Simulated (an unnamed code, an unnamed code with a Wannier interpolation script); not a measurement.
# G0W0 band structure of MoS2 (2H monolayer)

Wanted: quasiparticle gap and band widths of MoS2 (2H monolayer) over the whole zone.

Method: PBE, Wannier functions and G0W0, plane waves, PAW, in the unnamed code.

**Experimental background.**

- Gap 2.18 ± 0.005 eV: quasiparticle gap at K, A series, from Rydberg series fit; photocurrent spectroscopy with Keldysh exciton fit; 5 K; monolayer (hBN-encapsulated monolayer phototransistor) (“Excitons, trions and Rydberg states in monolayer MoS2 revealed by low temperature photocurrent spectroscopy”, 2020, arxiv:2004.02526).

- Gap 2 eV: quasiparticle gap from STS, about 4 nm away from grain boundary; scanning tunnelling spectroscopy; 300 K; monolayer on HOPG (“Evolution of Metastable Defects and Its Effect on the Electronic Properties of MoS2 Films”, 2018, pmc:5928116).

- Gap 1.84 eV: optical direct gap from PL peak (excitonic emission); photoluminescence, 532 nm laser; monolayer (CVD-grown monolayer) (“Toward Ideal Low‐Frequency Noise in Monolayer CVD MoS2 FETs: Influence of van der Waals Junctions and Sulfur Vacancy Management”, 2024, pmc:11267264).

- Gap 2.35 eV: quasiparticle gap from STS; scanning tunneling spectroscopy; monolayer (exfoliated monolayer on few-layer hBN, back gate 50 V) on hBN (“Impact of intrinsic and extrinsic imperfections on the electronic and optical properties of MoS2”, 2019, arxiv:1905.01242).

- Gap 1.83 eV: direct optical gap from band-edge PL peak (excitonic); photoluminescence, 532 nm excitation; monolayer on SiO2/Si (“Analyzing Growth Kinematics and Fractal Dimensions of Molybdenum Disulfide Films”, 2020, arxiv:2012.05979).

This is a selection; 32 further reports are not listed.

### Step 1. Starting point

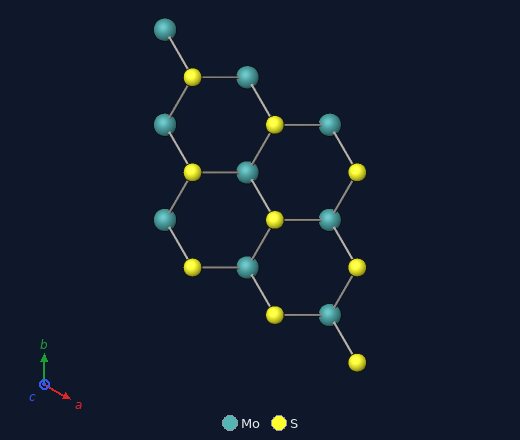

The cell as given, from above (molybdenum teal, sulfur yellow). 3×3×1 cells are drawn.

The cell holds 3 atoms: 1 Mo and 2 S. Cell: a = 3.185 Å, b = 3.185 Å, c = 29.500 Å, α = 90.0°, β = 90.0°, γ = 120.0°. Vacuum lies along c.

The structure was relaxed with PBE. The structure was generated from a model, not taken from a measurement. The runs that relaxed it are not among those shown. The default PAW set here is soft_2. Its files were made with PBE. The Coulomb interaction is cut off across the vacuum.

### Step 2. PBE bands

Levels along a band path, at the cheap level, show where the edges lie and whether the meshes to come will hold them.

This step: DFT, PBE, plane waves, PAW.

The input, input.yaml:

```yaml
crystal:
  lattice:
    - [3.1851833438, 0.0, 0.0]
    - [-1.5925916719, 2.7584496915, 0.0]
    - [0.0, 0.0, 29.5]
  atoms:
    - { symbol: Mo, position: [0.3333333333, 0.6666666667, 0.5] }
    - { symbol: S, position: [0.6666666667, 0.3333333333, 0.5529690683] }
    - { symbol: S, position: [0.6666666667, 0.3333333333, 0.4470309317] }
  periodic: [true, true, false]
kpoints:
  mp_grid: { grid: [12, 12, 1] }
  band_path:
    path:
      - [0, 0, 0]
      - [0.5, 0, 0]
      - [0.3333333333333, 0.3333333333333, 0]
      - [0, 0, 0]
    npoints: 10
hamiltonian:
  xc: pbe
scf:
  occupations: { method: fermi_dirac, width: 0.02 }
  n_extra_bands: 127
output:
  eigenvalues: true
  fatbands: true
  write_density: true
  write_potential: true
  elf: true
  volumetric_format: npy
```

The run is started by

```
$ dft run input.yaml --threads 12 --pin off --max-ram 27648MiB --backend cpu --events-out ev --progress --plain --runs-dir out
```

Numbers of over 12 decimals in the logs are rounded to 6 here.

What it wrote:

```text
scf.n_extra_bands = 127 over 13 filled bands (N_el = 26.0): the run solves 140 bands
Engine: dft, x86_64-unknown-linux-gnu
Pseudopotentials: kind: paw
Pseudopotential: Mo, paw, valence charge 14, recommended cutoff 420 eV (normal), Mo.paw
Pseudopotential: S, paw, valence charge 6, recommended cutoff 420 eV (normal), S.paw
Functional definition: PBE
  parameter kappa = 0.804
  parameter beta = 0.066725
  exchange = pbe_x(kappa = kappa, mu = beta*pi^2/3)
  correlation = pbe_c(beta = beta)
Crystal: 3 atoms, lattice volume = 259.192 Å³
Basis set: ecut = 420 eV, 5127 PW (Γ)
Bands: 140, of which v1, the nominal top of the filled ones, is band 13 counted from 1 (12 counted from 0)
Symmetry: 12 space group operations
Space group: P-6m2 (ITA 187), of the structure as read, at distance tolerance 6.4e-5 Å
k-points: 19 of 144 (time reversal used)
Non-local potential: Mo, projectors of the file, l = 0: 3, l = 1: 2, l = 2: 2, l = 3: 1
Non-local potential: S, projectors of the file, l = 0: 2, l = 1: 2, l = 2: 2
PAW form: soft (Blöchl's): semilocal exchange-correlation on the pseudo side does not see the compensation charge
PAW one-centre angular grid: Mo, 590 points (default); XC on 64 Gauss nodes
PAW one-centre angular grid: S, 110 points (default); XC on 64 Gauss nodes
Initial density: superposition of atomic densities (neutral atoms: chi_scale 0, normalization atom), corrected by the library's trained network
Initial wavefunctions: pseudopotential atomic-orbital guess
Functional: x = pbe(κ = 0.804, μ = 0.219515), c = pbe(β = 0.066725)
SCF iter   1: F=—  HF=-6762.808190 eV  |F-HF|=—  |Δ(HF+E_count)|=         —  Δρ=2.44e-3  dr2=4.20e-3  ethr=1.77e-3  ⟨swp⟩=7.7  Hψ=17997  notcnv=0  defer=1629
preconditioner: auto → none  [insulator: Δε(μ)=1.645 eV  Ē_g=30.450 eV  σ=0.020 eV  W_gap=1.00  n_scr=16 (ndim 8)  ℏωp=9.8 eV  f_vac=0.762  D(μ)=0.00/eV (n_scr^D=0)  ε∞_Penn≈1.1]
SCF iter   2: F=—  HF=-6762.813434 eV  |F-HF|=—  |Δ(HF+E_count)|=   5.24e-3  Δρ=1.35e-3  dr2=2.33e-3  ethr=1.61e-5  ⟨swp⟩=4.2  Hψ=3656  notcnv=0  defer=2336
SCF iter   3: F=—  HF=-6762.816904 eV  |F-HF|=—  |Δ(HF+E_count)|=   3.47e-3  Δρ=1.26e-3  dr2=1.03e-2  ethr=8.96e-6  ⟨swp⟩=3.2  Hψ=763  notcnv=0  defer=2336  recentre
SCF iter   4: F=—  HF=-6762.816069 eV  |F-HF|=—  |Δ(HF+E_count)|=   8.35e-4  Δρ=2.44e-4  dr2=1.73e-4  ethr=8.96e-6  ⟨swp⟩=2.9  Hψ=640  notcnv=0  defer=2336
SCF iter   5: F=—  HF=-6762.816144 eV  |F-HF|=—  |Δ(HF+E_count)|=   7.49e-5  Δρ=3.95e-5  dr2=2.51e-6  ethr=6.64e-7  ⟨swp⟩=3.1  Hψ=653  notcnv=0  defer=2336
SCF iter   6: F=—  HF=-6762.816026 eV  |F-HF|=—  |Δ(HF+E_count)|=   1.19e-4  Δρ=1.38e-5  dr2=9.88e-7  ethr=9.66e-9  ⟨swp⟩=3.6  Hψ=742  notcnv=0  defer=2336
SCF iter   7: F=-6762.816026 eV  HF=-6762.816026 eV  |F-HF|=6.72e-8  |Δ(HF+E_count)|=   3.05e-7  Δρ=2.36e-6  dr2=1.53e-8  ethr=3.85e-10  ⟨swp⟩=24.6  Hψ=40388  notcnv=0
SCF 1 converged in 7 iterations: F = -6762.816026 eV  dr2 = 1.53e-8
[...]
NSCF: frozen V_eff on 31 k-points
WARN: The output density's exchange-correlation potential varies sharply where the density is thin. Do not read a vacuum level from v_tot or v_xc, or from such a field of the output density. On a cell that repeats whose density bears no net charge and no dipole along the vacuum's axis use v_es (v_loc + v_h of the components); under efield.dipole_correction with no amplitude use v_es + v_field, which holds any externa [...]
SCF converged after 7 iterations
Free energy (F): -6762.816026 eV
Harris-Foulkes:  -6762.816026 eV  (|F-HF|=6.72e-8)
Internal energy: -6762.816026 eV  (E = F + TS)
E sigma→0 (E₀):  -6762.816026 eV
Fermi energy:    -5.112413 eV
--- Per-component energies (eV) ---
  E_band       = -576.058637
  E_kinetic    = 654.875457
  E_local      = -43192.774224  (includes V_loc(G=0)·N_el)
  E_nonlocal   = 199.059982
  E_hartree    = 21160.183913
  E_xc         = -378.027463
  E_vxc        = -404.334142  (∫ρ·V_xc dr)
  E_paw        = -4401.469283  (= ΣΔE_a)
  E_vpaw       = -153.266118  (= ΣTr[D̂ρ^β])
  E_aug_tail   = 0.000042  (compensation charges beyond the density's cutoff)
  E_ewald      = 19195.335549
  E_smearing   = -0.000000  (= −TS)
  E_closure    = -0.000000  (closes the sum)
  Σ components = -6762.816026   (vs F -6762.816026, Δ=0.00e0)
--- Band table (eV; the first three rows and the last of 19) ---
  k-point 0: bands = [... 9 lower, -7.7046, -7.4462, -7.4462, -5.9393, -3.1883, -3.1883, -2.9404, -2.9404, ... 123 higher]
  k-point 1: bands = [... 9 lower, -8.1979, -7.6084, -7.1088, -5.9915, -3.3214, -3.2156, -3.0555, -3.0098, ... 123 higher]
  k-point 2: bands = [... 9 lower, -8.1460, -7.9909, -7.0159, -6.2260, -3.6444, -3.3748, -3.3237, -2.6000, ... 123 higher]
  k-point 18: bands = [... 9 lower, -9.4826, -8.8016, -8.0806, -5.9604, -4.2869, -2.8795, -2.4148, -1.0999, ... 123 higher]
  ° read free of the cell's end (the report's vacuum.weakly_bound_levels)
  °? not known for the slab's own: over its row's bound_up_to_ev there, or no deeper under its free states than its continued_xc_part_ev in size
```

Run time: 14 s. Hardware: 12 threads of Intel Xeon 6975P-C (Granite Rapids), shared host; peak memory 2.8 GiB.

This step gave:

| Quantity | Value |
| --- | --- |
| filled bands | 13 |
| gap | 1.652 eV |
| valence top at | Γ |
| conduction bottom at | K |
| least direct gap | 1.673 eV |

The gap is indirect, with the least direct gap 0.02 eV higher.

The electronic bands at the labelled points (eV, zero at the top of the highest nominally filled band):

| point | band 10 | band 11 | band 12 | band 13 | band 14 | band 15 | band 16 | band 17 |
| --- | --- | --- | --- | --- | --- | --- | --- | --- |
| Γ | -1.77 | -1.51 | -1.51 | 0.00 | 2.75 | 2.75 | 3.00 | 3.00 |
| M | -3.16 | -1.86 | -0.98 | -0.63 | 2.23 | 2.74 | 3.85 | 4.29 |
| K | -3.54 | -2.86 | -2.14 | -0.02 | 1.65 | 3.06 | 3.52 | 4.84 |
| Γ | -1.77 | -1.51 | -1.51 | 0.00 | 2.75 | 2.75 | 3.00 | 3.00 |

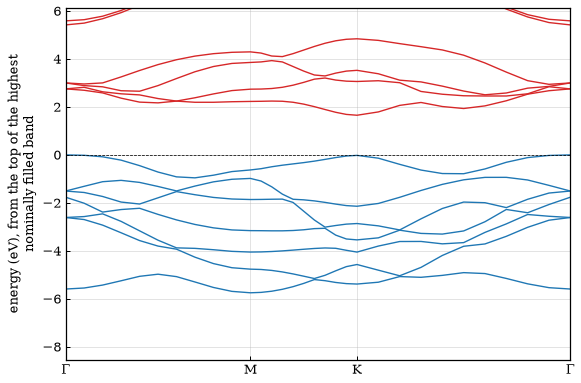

Electronic bands along the path; lines of filled and empty bands in two colours.

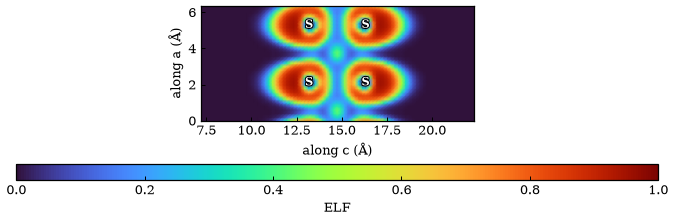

ELF in the ca plane at fractional y = 0.333, with atoms of S within 0.2 Å of it. It is the smooth field of the valence electrons, not physical close to the nuclei. The far vacuum is left out of the map.

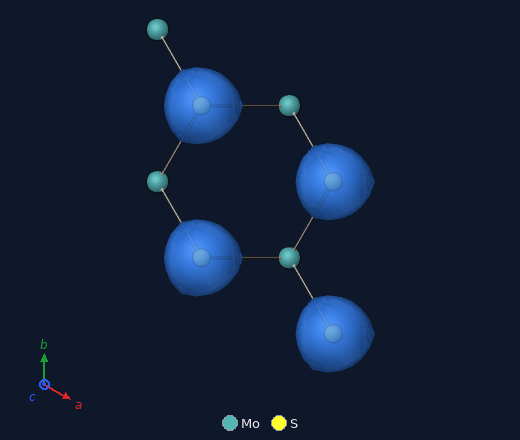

Surface of ELF = 0.85. 2×2×1 cells are drawn.

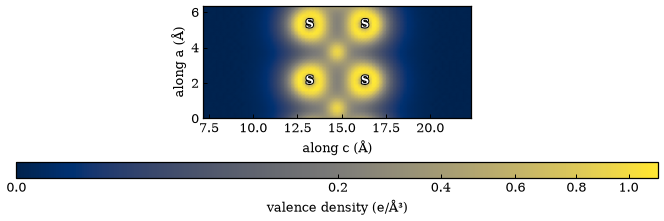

Valence density in the ca plane at fractional y = 0.333, with atoms of S within 0.2 Å of it. It is the smooth field of the valence electrons, not physical close to the nuclei. The colour scale is stretched toward low values. The far vacuum is left out of the map.

### Step 3. Wannier functions (Mo:4d S:3p) on 24×24×1

Localised functions give a small Hamiltonian that interpolates between mesh points at no cost.

This step: maximally localised Wannier functions, PBE, plane waves, PAW.

input.yaml, the sections that differ from step 2:

```yaml
kpoints:
  mp_grid: { grid: [12, 12, 1] }
scf:
  occupations: { method: fixed }
  n_extra_bands: 127
output:
  wannier:
    kmesh: [24, 24, 1]
    projections: [{ species: Mo, l: d, shell: 4 }, { species: S, l: p, shell: 3 }]
    minimise: true
    write_hr: true
    seedname: w
    conv_tol: 1.0e-07
    max_iter: 4000
    disentanglement:
      window: [-11.84, -0.09]
      frozen_window: [-11.84, -3.09]
      conv_tol: 1.0e-08
# crystal, hamiltonian: as in step 2
```

What it wrote:

```text
[...]
Crystal: 3 atoms, lattice volume = 259.192 Å³
Basis set: ecut = 420 eV, 5127 PW (Γ)
Bands: 140, of which v1, the nominal top of the filled ones, is band 13 counted from 1 (12 counted from 0)
Symmetry: 12 space group operations
[...]
k-points: 19 of 144 (time reversal used)
[...]
SCF iter   1: F=—  HF=-6762.807985 eV  |F-HF|=—  |Δ(HF+E_count)|=         —  Δρ=2.44e-3  dr2=4.32e-3  ethr=1.77e-3  ⟨swp⟩=5.4  Hψ=9675  notcnv=0  defer=2365
[...]
SCF iter   7: F=-6762.816026 eV  HF=-6762.816026 eV  |F-HF|=4.85e-8  |Δ(HF+E_count)|=   5.33e-7  Δρ=3.57e-6  dr2=3.35e-8  ethr=3.85e-10  ⟨swp⟩=25.9  Hψ=46161  notcnv=0
SCF 1 converged in 7 iterations: F = -6762.816026 eV  dr2 = 3.35e-8
[...]
NSCF: frozen V_eff on 64 k-points
the Wannier pass solved 64 of the 576 points of its mesh, and has the states at the others by symmetry: states obtained by the crystal's operations at points that were solved too leave a residual of 6.09e-13 eV (read by the count's bands and the next), within 8.33e-6 eV
SCF converged after 7 iterations
Free energy (F): -6762.816026 eV
[...]
Internal energy: -6762.816026 eV  (E = F + TS)
E sigma→0 (E₀):  -6762.816026 eV
Fermi energy:    -5.939281 eV
[...]
--- Band table (eV; the first three rows and the last of 19) ---
  k-point 0: bands = [... 9 lower, -7.7046, -7.4462, -7.4462, -5.9393, -3.1884, -3.1884, -2.9404, -2.9404, ... 123 higher]
  k-point 1: bands = [... 9 lower, -8.1980, -7.6084, -7.1088, -5.9915, -3.3214, -3.2156, -3.0556, -3.0098, ... 123 higher]
  k-point 2: bands = [... 9 lower, -8.1460, -7.9909, -7.0159, -6.2260, -3.6444, -3.3749, -3.3237, -2.6000, ... 123 higher]
  k-point 18: bands = [... 9 lower, -9.4826, -8.8016, -8.0806, -5.9604, -4.2869, -2.8795, -2.4149, -1.0999, ... 123 higher]
  ° read free of the cell's end (the report's vacuum.weakly_bound_levels)
[...]
Wannier search: line search 1 of at most 4000: gauge-dependent spread (as the search counts it) 1.0483678 Å², largest recent change 3.1e-1 Å² and fall left 2.7e-5 Å² against conv_tol 1.0e-7 Å², 0 stops escaped
```

The job ended after 28 s (12 threads; peak memory 7.4 GiB).

Numbers from this step:

```
gauge-invariant spread     : 17.98 Å²
diagonal spread            : 0.02506 Å²
off-diagonal spread        : 1.016 Å²
total spread               : 19.02 Å²
least projectability       : 0.5176
localisation steps         : 47
disentanglement steps      : 12
r.m.s. interpolation error : 3.66e-5 eV
r.m.s. error near the gap  : 3.15e-5 eV
```

Near the gap the model misses directly solved bands by 0.0 meV r.m.s. and by 0 meV at most in the window tested. This tests the starting bands, not the corrections carried with them.

Wannier functions, by row:

| function | x (Å) | y (Å) | z (Å) | spread (Å²) | nearest atom | distance (Å) |
| --- | --- | --- | --- | --- | --- | --- |
| 1 | 0.09 | 1.891 | 14.75 | 1.657 | Mo1 | 0.105 |
| 2 | 0.007 | 1.793 | 14.75 | 1.857 | Mo1 | 0.047 |
| 3 | -0.007 | 1.886 | 14.75 | 1.857 | Mo1 | 0.047 |
| 4 | 0 | 1.734 | 14.75 | 1.657 | Mo1 | 0.105 |
| 5 | -0.091 | 1.891 | 14.75 | 1.657 | Mo1 | 0.105 |
| 6 | 1.525 | 0.959 | 16.31 | 1.723 | S2 | 0.078 |
| 7 | 1.66 | 0.958 | 16.31 | 1.722 | S2 | 0.078 |
| 8 | 1.593 | 0.841 | 16.31 | 1.723 | S2 | 0.078 |
| 9 | 1.525 | 0.959 | 13.19 | 1.723 | S3 | 0.078 |
| 10 | 1.66 | 0.959 | 13.19 | 1.722 | S3 | 0.078 |
| 11 | 1.593 | 0.841 | 13.19 | 1.723 | S3 | 0.078 |

Frozen up to 2.85 eV; above it the model need not follow the bands. Electronic bands along the path, in eV, zero at the valence-band top:

| point | band 10 | band 11 | band 12 | band 13 | band 14 | band 15 | band 16 | band 17 |
| --- | --- | --- | --- | --- | --- | --- | --- | --- |
| Γ | -1.77 | -1.51 | -1.51 | 0.00 | 2.75 | 2.75 | 3.00 | 3.00 |
| M | -3.16 | -1.86 | -0.98 | -0.63 | 2.23 | 2.74 | 3.85 | 4.29 |
| K | -3.54 | -2.86 | -2.14 | -0.02 | 1.65 | 3.06 | 3.52 | 4.84 |
| Γ | -1.77 | -1.51 | -1.51 | 0.00 | 2.75 | 2.75 | 3.00 | 3.00 |

The same for Kohn-Sham, solved directly:

| point | band 10 | band 11 | band 12 | band 13 | band 14 | band 15 | band 16 | band 17 |
| --- | --- | --- | --- | --- | --- | --- | --- | --- |
| Γ | -1.77 | -1.51 | -1.51 | 0.00 | 2.75 | 2.75 | 3.00 | 3.00 |
| M | -3.16 | -1.86 | -0.98 | -0.63 | 2.23 | 2.74 | 3.85 | 4.29 |
| K | -3.54 | -2.86 | -2.14 | -0.02 | 1.65 | 3.06 | 3.52 | 4.84 |
| Γ | -1.77 | -1.51 | -1.51 | 0.00 | 2.75 | 2.75 | 3.00 | 3.00 |

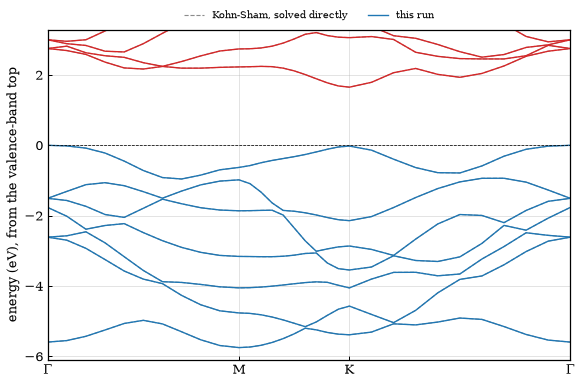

Electronic bands along the path; lines of filled and empty bands in two colours; dashed: Kohn-Sham, solved directly.

### Step 4. G0W0 at every point of the mesh: 12×12×1 mesh, 421 empty bands, screening to 80 eV

G0W0 replaces the xc potential by the self-energy, built once from these orbitals. Only a window of levels is corrected, while the sums run over the empty bands that the input names.

This step: G0W0 on PBE, plane waves, PAW.

input.yaml, the sections that differ from step 3:

```yaml
scf:
  occupations: { method: fixed }
gw:
  n_empty_bands: 421
  ecut_chi: 80.0
  qp_bands: [v7, c3]
  screening: { model: contour_deformation }
# crystal, kpoints, hamiltonian: as in step 3
# output: removed
```

What it wrote:

```text
[...]
Crystal: 3 atoms, lattice volume = 259.192 Å³
Basis set: ecut = 420 eV, 5127 PW (Γ)
Bands: 17, of which v1, the nominal top of the filled ones, is band 13 counted from 1 (12 counted from 0)
Symmetry: 12 space group operations
[...]
k-points: 19 of 144 (time reversal used)
[...]
SCF iter   1: F=—  HF=-6762.806281 eV  |F-HF|=—  |Δ(HF+E_count)|=         —  Δρ=2.45e-3  dr2=4.73e-3  ethr=1.77e-3  ⟨swp⟩=7.8  Hψ=2208  notcnv=0  defer=34
[...]
SCF iter   7: F=-6762.816026 eV  HF=-6762.816026 eV  |F-HF|=1.04e-7  |Δ(HF+E_count)|=   6.78e-7  Δρ=4.71e-6  dr2=2.80e-8  ethr=3.85e-10  ⟨swp⟩=11.3  Hψ=2033  notcnv=0
SCF 1 converged in 7 iterations: F = -6762.816026 eV  dr2 = 2.80e-8
[...]
G₀W₀ screening: q 1/19
[... further progress lines ...]
SCF converged after 7 iterations
Free energy (F): -6762.816026 eV
[...]
Internal energy: -6762.816026 eV  (E = F + TS)
E sigma→0 (E₀):  -6762.816026 eV
Fermi energy:    -5.939375 eV
[...]
--- Band table (eV; the first three rows and the last of 19) ---
  k-point 0: bands = [... 9 lower, -7.7046, -7.4463, -7.4463, -5.9394, -3.1884, -3.1884, -2.9405, -2.9405]
  k-point 1: bands = [... 9 lower, -8.1980, -7.6085, -7.1088, -5.9916, -3.3215, -3.2157, -3.0556, -3.0099]
  k-point 2: bands = [... 9 lower, -8.1461, -7.9910, -7.0159, -6.2261, -3.6445, -3.3749, -3.3238, -2.6001]
  k-point 18: bands = [... 9 lower, -9.4826, -8.8016, -8.0806, -5.9605, -4.2870, -2.8796, -2.4150, -1.1000]
--- G₀W₀: contour deformation, 7 samples at zero and on the imaginary axis and 6 off it, 144 q-points, 421 empty bands' worth ---
  eigenvalues of the whole cell's RPA ε∞ on this k-mesh (on a slab, of 1 + 4πα/V) = 1.1669, 3.9011, 3.9011; static W/v taken at q = 0 is 0.484624
  bands read: the sum over 434 bands ends inside a degenerate multiplet in 1 slot, whose members it reads at an even weight; the widest, k=0: bands 434 to 435 (counted from 1) at 1/2 each
    ik  band        ε_KS         Σx   Σc(E_QP)       V_xc       Z   E_QP_lin       E_QP  E_QP is
     0     7    -11.5317   -18.9939     4.2421   -14.4607  0.6477   -11.8263   -11.8228  root
     0     8     -8.5498   -20.3900     2.4352   -17.8502  0.6744    -8.6547    -8.6544  root
     0     9     -8.5498   -20.3900     2.4352   -17.8502  0.6744    -8.6547    -8.6544  root
     0    10     -7.7046   -17.3655     2.5931   -14.2704  0.7042    -8.2164    -8.2065  root
     0    11     -7.4463   -20.2011     1.5290   -18.5787  0.7152    -7.5399    -7.5396  root
     0    12     -7.4463   -20.2011     1.5290   -18.5787  0.7152    -7.5399    -7.5396  root
     0    13     -5.9394   -18.6042     0.8278   -17.6692  0.7166    -6.0467    -6.0465  root
     0    14     -3.1884   -13.7110    -4.0049   -18.4387  0.7178    -2.4489    -2.4656  root
     0    15     -3.1884   -13.7110    -4.0049   -18.4387  0.7178    -2.4489    -2.4656  root
     0    16     -2.9405   -13.9460    -4.0185   -18.6211  0.6977    -2.2658    -2.2839  root
     1     7    -11.4153   -18.9919     4.1673   -14.5288  0.6614   -11.7206   -11.7111  root
     1     8     -8.7771   -20.1512     2.5779   -17.4477  0.6699    -8.9034    -8.9028  root
     1     9     -8.4433   -20.3480     2.3848   -17.8507  0.6759    -8.5562    -8.5557  root
     1    10     -8.1980   -18.8505     2.3857   -16.1549  0.6940    -8.5122    -8.5079  root
[...]
18    12     -8.0806   -19.8730     2.7174   -16.8518  0.6848    -8.3886    -8.3844  root
    18    13     -5.9605   -19.2193     0.3434   -18.8925  0.7194    -5.9439    -5.9439  root
    18    14     -4.2870   -16.2191    -3.5379   -20.5040  0.7161    -3.5254    -3.5400  root
    18    15     -2.8796   -12.6897    -4.4061   -17.8454  0.7180    -2.1100    -2.1300  root
    18    16     -2.4150   -15.2418    -4.9188   -20.8592  0.6721    -1.6808    -1.7164  root
```

Run time: 14 min. Hardware: 12 threads; peak memory 8.6 GiB.

Numbers from this step:

| Quantity | Value |
| --- | --- |
| bands summed | 434 |
| plane waves in the screening matrix | 421 |
| q-points in the mesh | 144 |
| G0W0 gap on the mesh | 2.404 eV |
| k of the valence top | 0.3333, 0.3333, 0 |
| k of the conduction bottom | 0.3333, 0.3333, 0 |
| starting gap on the mesh | 1.652 eV |
| Z at the valence top | 0.7194 |
| Z at the conduction bottom | 0.7161 |
| least direct G0W0 gap on the computed points | 2.404 eV |

The gap on the mesh goes from 1.65 eV to 2.40 eV, a correction of +0.75 eV, though a band edge has moved to another state.

(Part 1 of 2 ends here.)

[Paths, hosts, dates, memory and timing lines, banners, echoed tables and standing remarks are left out of the program output.]

[Logs are printed without paths, hosts, clocks, repeated set-up lines and the standing remarks that a program may print on its own settings, such as how far it seeks lower states.]

[Runs of the session that timed out or met a known fault of the program may be left out.]

[Hosts, paths, dates, database ids (printed as entryN), source tags and the programs' standing remarks are cut or masked in the printed files.]
